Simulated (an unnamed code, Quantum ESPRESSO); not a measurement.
# GaN (P6_3mc): zone-centre phonons, part 2 of 4

Wanted: the vibrations of GaN (P6_3mc) at Γ, by two programs.

Quantum ESPRESSO 7.5; DFT LDA, scalar-relativistic, plane waves, JTH PAW pseudopotentials.

So far. Step 2 (A probe with smearing): A gap of 2.0 eV opens on this mesh, so the crystal is taken as an insulator; the start stands at -3.8 GPa. Step 4 (Self-consistent run for the response): The cell stands at -0.33 GPa, close enough for stiff modes, while soft ones can move. The relaxed cell has a = 3.153, c = 5.141 Å (conventional setting).

The database entry behind the starting cell differs from later determinations by our own check (about 0.3 % short, ideal inner coordinate), so it need not match the best structure at ambient conditions.

**5. Linear response at Γ**

At q = 0 one unit cell holds all displacements; symmetry groups them into irreducible representations that are solved one by one. The response to a field gives ε∞ and the Born charges, which polar modes need.

ph.in

```
phonons
&inputph
   prefix = 'x'
   outdir = './tmp'
   fildyn = 'g.dyn'
   tr2_ph = 1.0d-18
   epsil = .true.
/
0.000000000000 0.000000000000 0.000000000000
```

Run with:

```sh
OMP_NUM_THREADS=1 mpirun -n 4 ph.x -nk 4 -in ph.in > ph.out
```

The program printed:

```text
[banners, grids, parts of the stress and lines that vanish by symmetry left out]
[banner, memory and clock lines left out]
Program PHONON v.7.5

     ./tmp/x.save/

     file Ga.upf: wavefunction(s)  0S 4P 0P 3D 0D renormalized
     file N.upf: wavefunction(s)  0S 0P renormalized

     IMPORTANT: XC functional enforced from input :
     Exchange-correlation= PW
                           (   1   4   0   0   0   0   0)
     Any further DFT definition will be discarded
     Please, verify this is what you really want

     G-vector sticks info

     Check: negative core charge=   -0.000015
     Reading collected, re-writing distributed wavefunctions in ./tmp/

     Number and degeneracy of irreps per q-point
       N         xq(1)         xq(2)         xq(3)   N irreps
       1   0.000000000   0.000000000   0.000000000       8
        1   1   1   1   2   2   2   2

     Calculation of q =    0.0000000   0.0000000   0.0000000

     phonons

     bravais-lattice index     =            4
     lattice parameter (alat)  =       5.9581  a.u.
     unit-cell volume          =     298.6523 (a.u.)^3
     number of atoms/cell      =            4
     number of atomic types    =            2
     kinetic-energy cut-off    =      50.0000  Ry
     charge density cut-off    =     250.0000  Ry
     convergence threshold     =      1.0E-18
     beta                      =       0.7000
     number of iterations used =            4
     Exchange-correlation= PW
                           (   1   4   0   0   0   0   0)

     celldm(1)=    5.95812  celldm(2)=    0.00000  celldm(3)=    1.63045
     celldm(4)=    0.00000  celldm(5)=    0.00000  celldm(6)=    0.00000

     crystal axes: (cart. coord. in units of alat)
               a(1) = (  1.0000  0.0000  0.0000 )
               a(2) = ( -0.5000  0.8660  0.0000 )
               a(3) = (  0.0000  0.0000  1.6304 )

     reciprocal axes: (cart. coord. in units 2 pi/alat)
               b(1) = (  1.0000  0.5774 -0.0000 )
               b(2) = (  0.0000  1.1547  0.0000 )
               b(3) = (  0.0000 -0.0000  0.6133 )

     Atoms inside the unit cell:

     Cartesian axes

     site n.  atom      mass           positions (alat units)
        1  Ga     69.7230   tau(    1) = (   -0.00000    0.57735   -0.00113  )
        2  Ga     69.7230   tau(    2) = (    0.50000    0.28868    0.81409  )
        3  N      14.0070   tau(    3) = (   -0.00000    0.57735    0.61255  )
        4  N      14.0070   tau(    4) = (    0.50000    0.28868    1.42777  )

     Computing dynamical matrix for
                    q = (   0.0000000   0.0000000   0.0000000 )

     13 Sym.Ops. (with q -> -q+G )

     G cutoff =  224.8016  (  19867 G-vectors)     FFT grid: ( 30, 30, 50)
     G cutoff =  179.8413  (  14353 G-vectors)  smooth grid: ( 27, 27, 48)
     number of k points=    48
                       cart. coord. in units 2pi/alat
        k(    1) = (   0.0000000   0.0000000   0.0000000), wk =   0.0041152
        k(    2) = (   0.0000000   0.0000000   0.1022215), wk =   0.0082305
        k(    3) = (   0.0000000   0.0000000   0.2044429), wk =   0.0082305
        [... further k-points left out ...]

     PseudoPot. # 1 for Ga read from file:
     ./pseudo/Ga.upf
     Pseudo is Projector augmented-wave + core cor, Zval = 13.0
     Shape of augmentation charge: BESSEL

     PseudoPot. # 2 for N  read from file:
     ./pseudo/N.upf
     Pseudo is Projector augmented-wave + core cor, Zval =  5.0
     Shape of augmentation charge: SINC**2

     Mode symmetry, C_6v (6mm)  point group:

     Electric field:
     Dielectric constant
     Born effective charges as d Force / d E

     Atomic displacements:
     There are    8 irreducible representations

     Representation     1      1 modes -  To be done

     Representation     2      1 modes -  To be done

     Representation     3      1 modes -  To be done

     Representation     4      1 modes -  To be done

     Representation     5      2 modes -  To be done

     Representation     6      2 modes -  To be done

     Representation     7      2 modes -  To be done

     Representation     8      2 modes -  To be done

     Alpha used in Ewald sum =   2.3000

     Electric Fields Calculation

      iter #   1   av.it.:   7.4
      thresh= 1.000E-02 alpha_mix =  0.700 |ddv_scf|^2 =  5.693E-08

      [... iterations left out ...]
      iter #   9   av.it.:  14.5
      thresh= 2.646E-10 alpha_mix =  0.700 |ddv_scf|^2 =  9.381E-20

     End of electric fields calculation

          Dielectric constant in cartesian axis

          (       5.639173899      -0.000000000       0.000000000 )
          (       0.000000000       5.639173899       0.000000000 )
          (       0.000000000       0.000000000       5.790980036 )

          Effective charges (d Force / dE) in cartesian axis without acoustic sum rule applied (asr)

           atom    1  Ga    Mean Z*:        2.62481
      Ex  (        2.57945        0.00000        0.00000 )
      Ey  (        0.00000        2.57945        0.00000 )
      Ez  (        0.00000        0.00000        2.71554 )
           atom    2  Ga    Mean Z*:        2.62481
      Ex  (        2.57945        0.00000        0.00000 )
      Ey  (        0.00000        2.57945        0.00000 )
      Ez  (        0.00000       -0.00000        2.71554 )
           atom    3  N     Mean Z*:       -2.63268
      Ex  (       -2.58835       -0.00000        0.00000 )
      Ey  (        0.00000       -2.58835       -0.00000 )
      Ez  (       -0.00000        0.00000       -2.72134 )
           atom    4  N     Mean Z*:       -2.63268
      Ex  (       -2.58835       -0.00000        0.00000 )
      Ey  (       -0.00000       -2.58835        0.00000 )
      Ez  (        0.00000       -0.00000       -2.72134 )

          Effective charges Sum: Mean:       -0.01573
             -0.01781        0.00000        0.00000
             -0.00000       -0.01781       -0.00000
              0.00000        0.00000       -0.01159

          Effective charges (d Force / dE) in cartesian axis with asr applied:
           atom    1  Ga    Mean Z*:        2.62875
      E*x (        2.58390        0.00000       -0.00000 )
      E*y (        0.00000        2.58390        0.00000 )
      E*z (        0.00000        0.00000        2.71844 )
           atom    2  Ga    Mean Z*:        2.62875
      E*x (        2.58390        0.00000       -0.00000 )
      E*y (        0.00000        2.58390        0.00000 )
      E*z (       -0.00000       -0.00000        2.71844 )
           atom    3  N     Mean Z*:       -2.62875
      E*x (       -2.58390       -0.00000        0.00000 )
      E*y (       -0.00000       -2.58390       -0.00000 )
      E*z (       -0.00000        0.00000       -2.71844 )
           atom    4  N     Mean Z*:       -2.62875
      E*x (       -2.58390       -0.00000        0.00000 )
      E*y (       -0.00000       -2.58390       -0.00000 )
      E*z (       -0.00000       -0.00000       -2.71844 )

     Representation #   1 mode #   1

     Self-consistent Calculation

      iter #   1   av.it.:   5.9
      thresh= 1.000E-02 alpha_mix =  0.700 |ddv_scf|^2 =  2.432E-06

      [... iterations left out ...]
      iter #   9   av.it.:  12.6
      thresh= 8.231E-10 alpha_mix =  0.700 |ddv_scf|^2 =  4.430E-19

     End of self-consistent calculation

     Convergence has been achieved

     Representation #   2 mode #   2

     Self-consistent Calculation

      iter #   1   av.it.:   7.0
      thresh= 1.000E-02 alpha_mix =  0.700 |ddv_scf|^2 =  1.882E-05

      [... iterations left out ...]
      iter #  12   av.it.:  11.9
      thresh= 2.371E-10 alpha_mix =  0.700 |ddv_scf|^2 =  4.997E-20

     End of self-consistent calculation

     Convergence has been achieved

     Representation #   3 mode #   3

     Self-consistent Calculation

      iter #   1   av.it.:   8.1
      thresh= 1.000E-02 alpha_mix =  0.700 |ddv_scf|^2 =  2.915E-04

      [... iterations left out ...]
      iter #  12   av.it.:  11.6
      thresh= 5.703E-10 alpha_mix =  0.700 |ddv_scf|^2 =  8.357E-20

     End of self-consistent calculation

     Convergence has been achieved

     Representation #   4 mode #   4

     Self-consistent Calculation

[...]
[... iterations left out ...]
[...]
End of self-consistent calculation

     Convergence has been achieved

     Representation #   5 modes #   5   6

     Self-consistent Calculation

[...]
[... iterations left out ...]
[...]
End of self-consistent calculation

     Convergence has been achieved

     Representation #   6 modes #   7   8

     Self-consistent Calculation

[...]
[... iterations left out ...]
[...]
End of self-consistent calculation

     Convergence has been achieved

     Representation #   7 modes #   9  10

     Self-consistent Calculation

      iter #   1   av.it.:   7.2
      thresh= 1.000E-02 alpha_mix =  0.700 |ddv_scf|^2 =  5.602E-06

      [... iterations left out ...]
      iter #   8   av.it.:  13.6
      thresh= 7.769E-10 alpha_mix =  0.700 |ddv_scf|^2 =  1.201E-19

     End of self-consistent calculation

     Convergence has been achieved

     Representation #   8 modes #  11  12

     Self-consistent Calculation

      iter #   1   av.it.:   6.2
      thresh= 1.000E-02 alpha_mix =  0.700 |ddv_scf|^2 =  7.422E-07

      [... iterations left out ...]
      iter #   8   av.it.:  13.5
      thresh= 1.117E-10 alpha_mix =  0.700 |ddv_scf|^2 =  7.340E-21

     End of self-consistent calculation

     Convergence has been achieved

     Number of q in the star =    1
     List of q in the star:
          1   0.000000000   0.000000000   0.000000000

          Dielectric constant in cartesian axis

          (       5.639173899      -0.000000000       0.000000000 )
          (       0.000000000       5.639173899       0.000000000 )
          (       0.000000000       0.000000000       5.790980036 )

          Effective charges (d Force / dE) in cartesian axis without acoustic sum rule applied (asr)

           atom    1  Ga    Mean Z*:        2.62481
      Ex  (        2.57945        0.00000        0.00000 )
      Ey  (        0.00000        2.57945        0.00000 )
      Ez  (        0.00000        0.00000        2.71554 )
           atom    2  Ga    Mean Z*:        2.62481
      Ex  (        2.57945        0.00000        0.00000 )
      Ey  (        0.00000        2.57945        0.00000 )
      Ez  (        0.00000       -0.00000        2.71554 )
           atom    3  N     Mean Z*:       -2.63268
      Ex  (       -2.58835       -0.00000        0.00000 )
      Ey  (        0.00000       -2.58835       -0.00000 )
      Ez  (       -0.00000        0.00000       -2.72134 )
           atom    4  N     Mean Z*:       -2.63268
      Ex  (       -2.58835       -0.00000        0.00000 )
      Ey  (       -0.00000       -2.58835        0.00000 )
      Ez  (        0.00000       -0.00000       -2.72134 )

          Effective charges Sum: Mean:       -0.01573
             -0.01781        0.00000        0.00000
             -0.00000       -0.01781       -0.00000
              0.00000        0.00000       -0.01159

          Effective charges (d Force / dE) in cartesian axis with asr applied:
           atom    1  Ga    Mean Z*:        2.62875
      E*x (        2.58390        0.00000       -0.00000 )
      E*y (        0.00000        2.58390        0.00000 )
      E*z (        0.00000        0.00000        2.71844 )
           atom    2  Ga    Mean Z*:        2.62875
      E*x (        2.58390        0.00000       -0.00000 )
      E*y (        0.00000        2.58390        0.00000 )
      E*z (       -0.00000       -0.00000        2.71844 )
           atom    3  N     Mean Z*:       -2.62875
      E*x (       -2.58390       -0.00000        0.00000 )
      E*y (       -0.00000       -2.58390       -0.00000 )
      E*z (       -0.00000        0.00000       -2.71844 )
           atom    4  N     Mean Z*:       -2.62875
      E*x (       -2.58390       -0.00000        0.00000 )
      E*y (       -0.00000       -2.58390       -0.00000 )
      E*z (       -0.00000       -0.00000       -2.71844 )

     Diagonalizing the dynamical matrix

     q = (    0.000000000   0.000000000   0.000000000 )

 **************************************************************************
     freq (    1) =       0.064265 [THz] =       2.143652 [cm-1]
     freq (    2) =       0.064265 [THz] =       2.143652 [cm-1]
     freq (    3) =       0.087432 [THz] =       2.916433 [cm-1]
     freq (    4) =       4.188671 [THz] =     139.719015 [cm-1]
     freq (    5) =       4.188671 [THz] =     139.719015 [cm-1]
     freq (    6) =      10.086751 [THz] =     336.457812 [cm-1]
     freq (    7) =      16.137814 [THz] =     538.299538 [cm-1]
     freq (    8) =      16.794664 [THz] =     560.209695 [cm-1]
     freq (    9) =      16.794664 [THz] =     560.209695 [cm-1]
     freq (   10) =      17.080275 [THz] =     569.736662 [cm-1]
     freq (   11) =      17.080275 [THz] =     569.736662 [cm-1]
     freq (   12) =      20.947078 [THz] =     698.719325 [cm-1]
 **************************************************************************

     Mode symmetry, C_6v (6mm)  point group:

     freq (   1-   2) =          2.1  [cm-1]   --> E_1             I+R
     freq (   3-   3) =          2.9  [cm-1]   --> A_1             I+R
     freq (   4-   5) =        139.7  [cm-1]   --> E_2             R
     freq (   6-   6) =        336.5  [cm-1]   --> B_1
     freq (   7-   7) =        538.3  [cm-1]   --> A_1             I+R
     freq (   8-   9) =        560.2  [cm-1]   --> E_1             I+R
     freq (  10-  11) =        569.7  [cm-1]   --> E_2             R
     freq (  12-  12) =        698.7  [cm-1]   --> B_1
```

Hardware: 4 MPI ranks of Arm Neoverse V1, shared host.

Read from the output:

* miss of the charge sum rule: 0.01780 e
* largest acoustic frequency at the zone centre before the sum rule: 2.92 cm⁻¹
* highest optical zone-centre mode (no LO-TO term): 698.7 cm⁻¹
* lowest optical zone-centre mode: 139.7 cm⁻¹
* mean high-frequency dielectric constant: 5.690
* largest Born charge in size (third of the trace): 2.633 e

Born charge (rows field, columns displacement), before the sum rule (e), principal values of the symmetric part by kind of site:

| atom | atoms with these values | low | middle | high | mean |
| --- | --- | --- | --- | --- | --- |
| Ga1 | 2 | 2.58 | 2.58 | 2.72 | 2.62 |
| N3 | 2 | -2.72 | -2.59 | -2.59 | -2.63 |

In full for Ga1:

```
2.58 0.00 0.00
0.00 2.58 0.00
0.00 0.00 2.72
```

High-frequency dielectric tensor:

```
5.64 0.00 0.00
0.00 5.64 0.00
0.00 0.00 5.79
```

The acoustic modes at Γ come out as far as 2.9 cm⁻¹ from zero, where they should vanish, a small numerical error; the Born charges miss their sum rule by 0.018 e, which is good.

**6. Modes with the sum rule**

A rigid shift of the crystal must cost nothing, but grids and finite bases break this; the acoustic sum rule is imposed before the matrix is diagonalised again. With Born charges the intensities follow, and the static dielectric tensor.

dynmat.in

```
&input
   fildyn = 'g.dyn'
   asr = 'crystal'
   fileig = 'dynmat.eig'
   lperm = .true.
/
```

Run with:

```sh
dynmat.x -in dynmat.in > dynmat.out
```

The program printed:

```text
[banner, memory and clock lines left out]
Program DYNMAT v.7.5

     Reading Dynamical Matrix from file g.dyn
     ...Force constants read
     ...epsilon and Z* read
     Acoustic Sum Rule: || Z*(ASR) - Z*(orig)|| =    1.386061E-02
     Acoustic Sum Rule: ||dyn(ASR) - dyn(orig)||=    4.642397E-05
     A direction for q was not specified:TO-LO splitting will be absent

     Polarizability (A^3 units)
     multiply by 0.390128 for Clausius-Mossotti correction
        16.338044    0.000000    0.000000
        -0.000000   16.338044    0.000000
         0.000000    0.000000   16.872668

     IR activities are in (D/A)^2/amu units

# mode   [cm-1]    [THz]      IR
    1      0.00    0.0000    0.0000
    2      0.00    0.0000    0.0000
    3      0.00    0.0000    0.0000
    4    139.72    4.1887    0.0000
    5    139.72    4.1887    0.0000
    6    336.46   10.0868    0.0000
    7    538.30   16.1377   29.2346
    8    560.22   16.7949   26.4125
    9    560.22   16.7949   26.4125
   10    569.74   17.0803    0.0000
   11    569.74   17.0803    0.0000
   12    698.72   20.9471    0.0000

Electronic dielectric permittivity tensor (relative, adimensional)
         5.639174    0.000000    0.000000
        -0.000000    5.639174    0.000000
         0.000000    0.000000    5.790980

 ... with zone-center polar mode contributions
         9.695020   -0.000000   -0.000000
        -0.000000    9.695020   -0.000000
        -0.000000   -0.000000   10.653238

[end of the log left out, with the tail of the file of modes that dynmat.x writes under the same name]
```

Read from the output:

| Property | Result |
| --- | --- |
| mean static dielectric constant | 10.01 |

Unit eigenvectors of the mass-weighted matrix after the sum rule; no LO-TO term. The modes at Γ (shares of kinetic energy by element, %):

| mode | frequency (cm⁻¹) | symmetry | Ga % | N % |
| --- | --- | --- | --- | --- |
| 1 | 0.0 | acoustic | 83 | 17 |
| 2 | 0.0 | acoustic | 83 | 17 |
| 3 | 0.0 | acoustic | 83 | 17 |
| 4 | 139.7 | E2 | 88 | 12 |
| 5 | 139.7 | E2 | 88 | 12 |
| 6 | 336.5 | B1 | 100 | 0 |
| 7 | 538.3 | A1 | 17 | 83 |
| 8 | 560.2 | E1 | 17 | 83 |
| 9 | 560.2 | E1 | 17 | 83 |
| 10 | 569.7 | E2 | 12 | 88 |
| 11 | 569.7 | E2 | 12 | 88 |
| 12 | 698.7 | B1 | 0 | 100 |

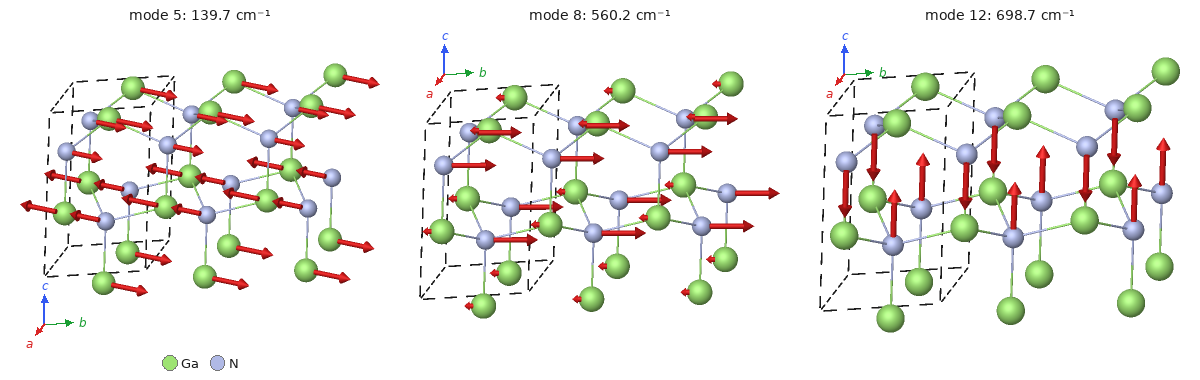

Displacement patterns of modes 5, 8 and 12 at Γ; arrows are exaggerated. 2×3×1 cells are drawn. Some periodic images of atoms are drawn too.

Degenerate modes summed, no LO-TO term. Lines of the infrared spectrum (strongest = 100):

| position (cm⁻¹) | lines merged | label | IR intensity, relative |
| --- | --- | --- | --- |
| 140 | 2 | E2 | 0.0 |
| 336 | 1 | B1 | 0.0 |
| 538 | 1 | A1 | 55 |
| 560 | 2 | E1 | 100 |
| 570 | 2 | E2 | 0.0 |
| 699 | 1 | B1 | 0.0 |

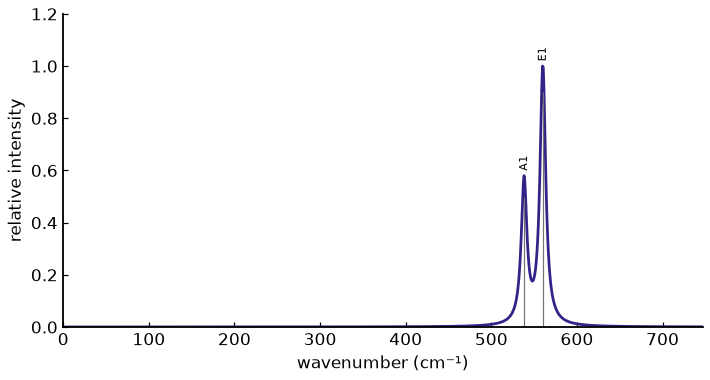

The infrared spectrum, broadened with Lorentzians of width 8 cm⁻¹; bars mark the lines.

Static dielectric tensor (ions relaxed, fixed cell):

```
 9.70  0.00  0.00
 0.00  9.70  0.00
 0.00  0.00 10.65
```

The rule moves no optical mode by more than 0.1 cm⁻¹.

**7. Sum rules set otherwise: a sum rule for molecules or wires on a crystal**

This rule also removes rotations, which suits molecules and not a crystal; it is tried to see the harm.

dynmat.in

```
&input
   fildyn = 'g.dyn'
   asr = 'zero-dim'
   fileig = 'dynmat.eig'
   lperm = .true.
/
```

Run with:

```sh
dynmat.x -in dynmat.in > dynmat.out
```

The program printed:

```text
[banner, memory and clock lines left out]
Program DYNMAT v.7.5

     Reading Dynamical Matrix from file g.dyn
     ...Force constants read
     ...epsilon and Z* read
     Acoustic Sum Rule: || Z*(ASR) - Z*(orig)|| =    5.832959E+00
     Acoustic Sum Rule: ||dyn(ASR) - dyn(orig)||=    9.385477E-01
     A direction for q was not specified:TO-LO splitting will be absent

     Polarizability (A^3 units)
     multiply by 0.390128 for Clausius-Mossotti correction
        16.338044    0.000000    0.000000
        -0.000000   16.338044    0.000000
         0.000000    0.000000   16.872668

     IR activities are in (D/A)^2/amu units

# mode   [cm-1]    [THz]      IR
    1     -0.00   -0.0000    0.0000
    2     -0.00   -0.0000    0.0000
    3     -0.00   -0.0000    0.0000
    4     -0.00   -0.0000    0.0000
    5      0.00    0.0000    0.0000
    6      0.00    0.0000    0.0000
    7    161.62    4.8454    0.0143
    8    193.82    5.8105    0.0000
    9    382.34   11.4622    0.7801
   10    538.30   16.1377   29.2346
   11    563.94   16.9066   16.6913
   12    687.06   20.5974    1.6902

Electronic dielectric permittivity tensor (relative, adimensional)
         5.639174    0.000000    0.000000
        -0.000000    5.639174    0.000000
         0.000000    0.000000    5.790980

 ... with zone-center polar mode contributions
         7.878198   -1.292701    0.000000
        -1.292701    6.385515   -0.000000
         0.000000   -0.000000   10.653238

[end of the log left out, with the tail of the file of modes that dynmat.x writes under the same name]
```

The run ended normally, but on settings that are not sound.

The fault: a sum rule for molecules or wires on a crystal; 3 optical modes are projected out to zero frequency, as if they were rotations, and the static dielectric tensor is spoilt.

For a crystal the rule has to be 'simple' or 'crystal'.

Zone-centre frequencies as printed; negative means imaginary. Modes:

| mode | frequency (cm⁻¹) |
| --- | --- |
| 1 | 0 |
| 2 | 0 |
| 3 | 0 |
| 4 | 0 |
| 5 | 0 |
| 6 | 0 |
| 7 | 161.6 |
| 8 | 193.8 |
| 9 | 382.3 |
| 10 | 538.3 |
| 11 | 563.9 |
| 12 | 687.1 |

(Continued in part 3 of 4.)

[Host names and launcher messages were left out of these logs when they were recorded.]

[Logs are printed without paths, hosts, clocks, repeated set-up lines and the standing remarks that a program may print on its own settings, such as how far it seeks lower states.]

[Hosts, paths, dates, database ids (printed as entryN), source tags and the programs' standing remarks are cut or masked in the printed files.]
